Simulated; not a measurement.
# The vacancy V_Al in Al2O3 (R-3c) at charge +1, part 2 of 2

Aim: the structure, spin and electronic states of V_Al in Al2O3 (R-3c) with charge +1. The model is a cell of 80 host atoms with 1 Al taken out.

Plane-wave PAW DFT, PBEsol; relaxation and single points of a defect supercell at fixed charge in a uniform background.

So far: Starting point; Relaxation, PBEsol.

### 2. Relaxation, PBEsol (continued)

Level of this step: plane-wave PAW DFT, PBEsol; relaxation of all atoms of a defect supercell at fixed charge in a uniform background.

The steps of the relaxation:

```
step  energy less that of the first step (eV)  largest force component (eV/Å)
   1                                   0.0000                          2.0139
   2                                  -1.8262                          1.7940
   3                                  -3.0505                          0.2434
   4                                  -3.0450                          0.3075
   5                                  -3.0838                          0.0699
   6                                  -3.0875                          0.0131
```

Relaxation step 4 was tried and not accepted.

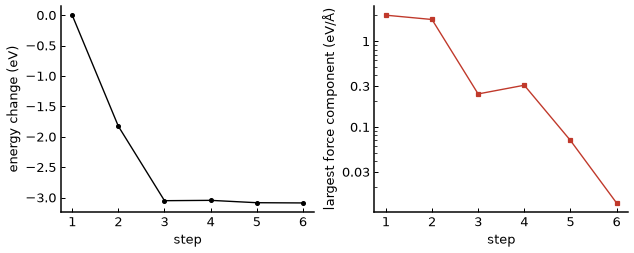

Energy and largest force along the relaxation.

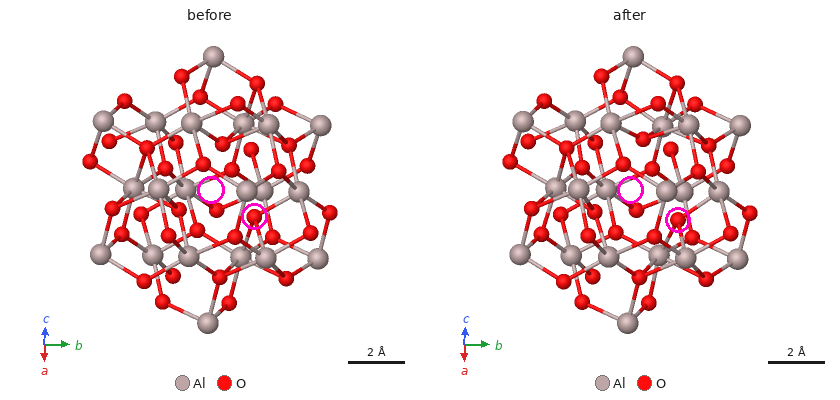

Before and after: the atoms that start within 5 Å of the centre. O25, which moves most, is ringed if it is among them. A ring with no atom in it marks the empty centre.

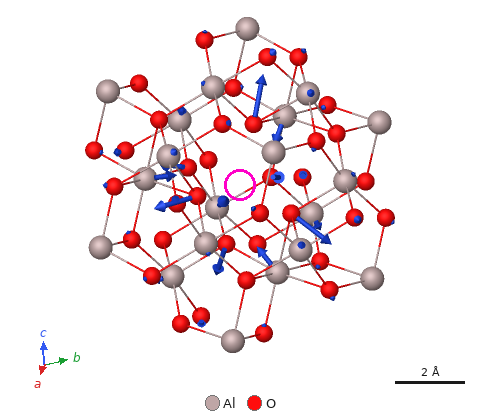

Displacements in the relaxation from the typed sites near the centre, exaggerated, the mean shift taken out; the longest in the cell stands for 0.18 Å. A ring marks the centre wherever it is empty.

The atoms that moved most (Å, from the sites as typed, ahead of the random displacement, the mean shift of all atoms taken out):

```
atom      dx      dy      dz  length
 O25  -0.072   0.162   0.030   0.180
 O19  -0.104  -0.144   0.029   0.179
 O48   0.176  -0.018   0.029   0.179
 O17   0.040  -0.067  -0.128   0.150
 O24  -0.078  -0.001  -0.128   0.150
 O46   0.038   0.067  -0.128   0.149
 Al1   0.000   0.000   0.105   0.105
Al32   0.070   0.065   0.002   0.095
```

The largest force component ends at 0.0131 eV/Å, within the tolerance of 0.02 eV/Å. The energy fell by 3.09 eV, counted from the randomly displaced start.

Neighbours of the ideal centre at the end:

```
atom  distance (Å)
 O25         2.028
 O19         2.035
 O48         2.037
 O24         2.115
 O46         2.116
 O17         2.123
 Al1         2.552
Al62         2.702
Al32         2.706
Al52         2.714
```

### 3. Single point

The relaxed structure is kept and the sampling changed to a 2×2×2 shifted mesh. This run also reports how far each state near the gap is spread.

The sampling is now a 2×2×2 shifted mesh.

File qp1.point/input.yaml:

```yaml
crystal:
  checkpoint: "../qp1.relax_smeared.run"
  host: checkpoint
total_charge: 1
basis:
  ecutwfc: 420
  xc_grid: 2
hamiltonian:
  xc: pbesol
kpoints:
  mp_grid: { grid: [2, 2, 2], shift: [0.5, 0.5, 0.5] }
scf:
  occupations: { method: fermi_dirac, width: 0.01 }
  max_iter: 60
output:
  forces: true
  eigenvalues: true
  charged_corrections:
    epsilon: [3.3, 3.3, 3.26]
    static_epsilon: [9.72, 9.72, 11.81]
    defect_position: [0.426048, 0.426048, 0.426048]
  eigenstates: { localisation: true }
  populations: true
checkpoint:
  read: "../qp1.relax_smeared.run"
  write: "../qp1.point.run"
  compress: false
  write_wavefunctions: false
  write_every: 100000
```

Command:

```console
dft run input.yaml --threads 8 --pin off --max-ram 22609MiB --backend cpu --events-out ev --progress --plain --runs-dir out
```

Numbers of over 12 decimals in the logs are rounded to 6 here.

Output:

```text
[...]
crystal.checkpoint: the structure is that of <dir>, a `relax` run, at its step 6: its result, under pbesol at a charge of 1 e; 79 atoms read, 0 with a starting moment; crystal.structure_sha256 for this input is
[...]
Crystal: 79 atoms, lattice volume = 684.980 Å³
Basis set: ecut = 420 eV, 13367 PW (Γ), exchange–correlation on 144×144×144 points (8 copies of the dense FFT grid, shifted against one another)
Bands: 269, of which v1, the nominal top of the filled ones, is band 190 counted from 1 (189 counted from 0)
Symmetry: 1 space group operations
[...]
k-points: 4 of 8 (time reversal used)
[...]
Stability of the state it starts from, as read at its close in the unpolarized treatment: not read negative (Ritz values of 1 − χ₀K, real part plus size of imaginary part, from 1.2 to 1.2, by its mixing steps under no symmetry)
[...]
iter 1 solved again at ethr=2.68e-4 eV; its pass at ethr=3.10e-3 eV (dr2=1.02e0 eV) is discarded
[...]
SCF iter  11: F=-43300.821611 eV  HF=-43300.821611 eV  |F-HF|=8.79e-9  |Δ(HF+E_count)|=  8.59e-10  Δρ=1.21e-6  dr2=1.17e-8  ethr=2.63e-11  ⟨swp⟩=3.0  Hψ=2275  notcnv=0
SCF 1 converged in 11 iterations: F = -43300.821611 eV  dr2 = 1.17e-8
[...]
SCF converged after 11 iterations
Free energy (F): -43300.821611 eV
[...]
Internal energy: -43300.808535 eV  (E = F + TS)
E sigma→0 (E₀):  -43300.815073 eV
Entropy (-TS):   -0.013076 eV (-0.166 meV/atom)
Fermi energy:    7.225824 eV
[...]
--- Forces (eV/Å), atoms counted from 1 ---
  atom   1  Al     0.00080752    -0.00381903     0.01103951
  atom   2  Al     0.00063086    -0.00122266     0.05311484
  [... 14 atoms left out ...]
  atom  17  O      0.05968586    -0.04699249     0.03126754
  [... 1 atom left out ...]
  atom  19  O     -0.05525152     0.02743678    -0.01288505
  [... 4 atoms left out ...]
  atom  24  O     -0.07300182    -0.02499170     0.03108537
  atom  25  O      0.04846041     0.03472388    -0.01456033
  [... 6 atoms left out ...]
  atom  32  Al     0.04784256    -0.07618073     0.04658115
  [... 13 atoms left out ...]
  atom  46  O      0.01709392     0.07758244     0.02773844
  [... 1 atom left out ...]
  atom  48  O      0.00590996    -0.06507921    -0.01472139
  [... 3 atoms left out ...]
  atom  52  Al     0.03909364     0.08021220     0.04934206
  [... 9 atoms left out ...]
  atom  62  Al    -0.09070816    -0.00581339     0.04795383
  [... 17 atoms left out ...]
  max |Σ_I F_I| component: 2.04e-5 eV/Å
[...]
F Makov-Payne    = n/a  (the rows are of the electrons' constant alone; dft place-levels tells what screens the charge)
[...]
--- Band table (eV) ---
[...]
[... further k-points left out ...]
--- Löwdin populations: 79 sites ---
  site symbol       q [e]
     0     Al      1.7245
     1     Al      1.7277
  [... 14 atoms left out ...]
    16      O      6.6671
  [... 1 atom left out ...]
    18      O      6.6179
  [... 4 atoms left out ...]
    23      O      6.6675
    24      O      6.6177
  [... 6 atoms left out ...]
    31     Al      1.7123
  [... 13 atoms left out ...]
    45      O      6.6676
  [... 1 atom left out ...]
    47      O      6.6174
  [... 3 atoms left out ...]
    51     Al      1.7123
  [... 9 atoms left out ...]
    61     Al      1.7123
  [... 17 atoms left out ...]
  spilling = 0.007917 (of n_electrons = 380.000000)
```

Wall time 49 s (8 threads of Arm Neoverse V2, shared host); peak memory 3.6 GiB.

Reading the cycles: dr2 is the Hartree energy of the density residual (eV), the measure of convergence; HF is the Harris–Foulkes estimate of the energy, which meets the free energy F at convergence.

Under PBEsol at a 2×2×2 shifted mesh the largest force component on this structure is 0.21 eV/Å, so it isn't at rest in these settings.

From eigenstates.tsv, first k-point; energies on the run's zero. The participation number counts the atoms that a state is spread over, of 79; bands count from 0.

```
spin  band  energy (eV)  occupation  participation  largest share on  share
both   184        6.940        2.00           36.2               O25   0.06
both   185        6.972        2.00           42.3                O5   0.04
both   186        7.017        2.00           38.4                O5   0.05
both   187        7.148        2.00           17.1               O46   0.12
both   188        7.199        1.87           15.1               O24   0.13
both   189        7.211        1.63           26.0               O17   0.09
both   190        7.302        0.00           14.0               O19   0.14
both   191        7.338        0.00           16.6               O48   0.12
both   192       13.683        0.00           77.8               O36   0.02
both   193       15.149        0.00           77.5               O14   0.02
both   194       16.168        0.00           65.9              Al71   0.02
```

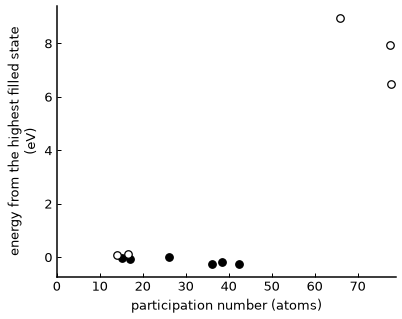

States next to the filling edge at the first k-point: energy against spread. Filled marks are occupied, open marks empty.

Löwdin populations of the atoms near the centre, and their excess over far atoms of the same element, which can also hold differences between inequivalent host sites (the log counts sites from 0):

```
atom  distance from the centre (Å)  electrons  excess
 O25                          2.03      6.618  -0.142
 O19                          2.03      6.618  -0.141
 O48                          2.04      6.617  -0.142
 O24                          2.12      6.667  -0.092
 O46                          2.12      6.668  -0.092
 O17                          2.12      6.667  -0.092
 Al1                          2.55      1.725  -0.002
Al62                          2.70      1.712  -0.014
```

From the caveats of place-levels on the PBEsol run of this state at a 2×2×2 shifted mesh, each cut to its opening words:

- charge +1: it parts from the run at its places by a charge that spreads by about 3.6 Å along one vector (1.4 Å or more is wide), by its potential at epsilon [3.3, 3.3, [...]
- charge +1: its displacements don't fall off away from the defect: farther atoms stand 0.017 Å off the host's places

### 4. Results

| Item | Value |
| --- | --- |
| charge | +1 |
| total moment | none, the run has no spin polarisation |
| energy over the lowest state of this charge, uncorrected | 0.37 eV |
| energy gained in the first finished relaxation of this state as set up | 3.09 eV, from the randomly displaced start |
| largest displacement from the ideal sites | 0.18 Å |
| atoms nearest to the centre | O 2.03, O 2.03, O 2.04, O 2.12, O 2.12, O 2.12 Å |
| states at the filling edge | filled in part |

At charge +1 the cell relaxes by 3.09 eV from its start (a figure that depends in part on that start) in its first finished relaxation; after the last one (PBEsol) atoms stand up to 0.18 Å from the ideal sites. place-levels (PBEsol) holds charge +1 at 2 μB (lowest) and 0 μB (0.33 eV over the lowest), and puts (+1/0) at 0.00 eV (with band filling) above the valence top, with a gap of 6.03 eV. Another run of this charge, with another spin or start, lies 0.37 eV lower under PBEsol at a 2×2×2 shifted mesh, so this is not the ground state. The energy fell by 3.088 eV from the randomly displaced start; against the sites as typed, O25 ends farthest off, by 0.18 Å, once the mean shift is taken out. Under PBEsol at a 2×2×2 shifted mesh, some levels at the filling edge are filled in part, under a smearing of 0.01 eV. Fixed occupations did not converge here, and a width of 0.01 eV did. Limits: PBEsol makes the gap too small and tends to spread out bound carriers; force components of up to 0.21 eV/Å remain in a run at the final settings.

[Logs are printed without paths, hosts, clocks, repeated set-up lines and the standing remarks that a program may print on its own settings, such as how far it seeks lower states.]

[Hosts, paths, dates, database ids (printed as entryN), source tags and the programs' standing remarks are cut or masked in the printed files.]

[A defect's name tells the site on which it was built; relaxed atoms can leave that site.]

[For some hosts the program warned that the k-mesh of the response run may be too coarse for force constants and the static dielectric constant; such warnings are not shown here.]
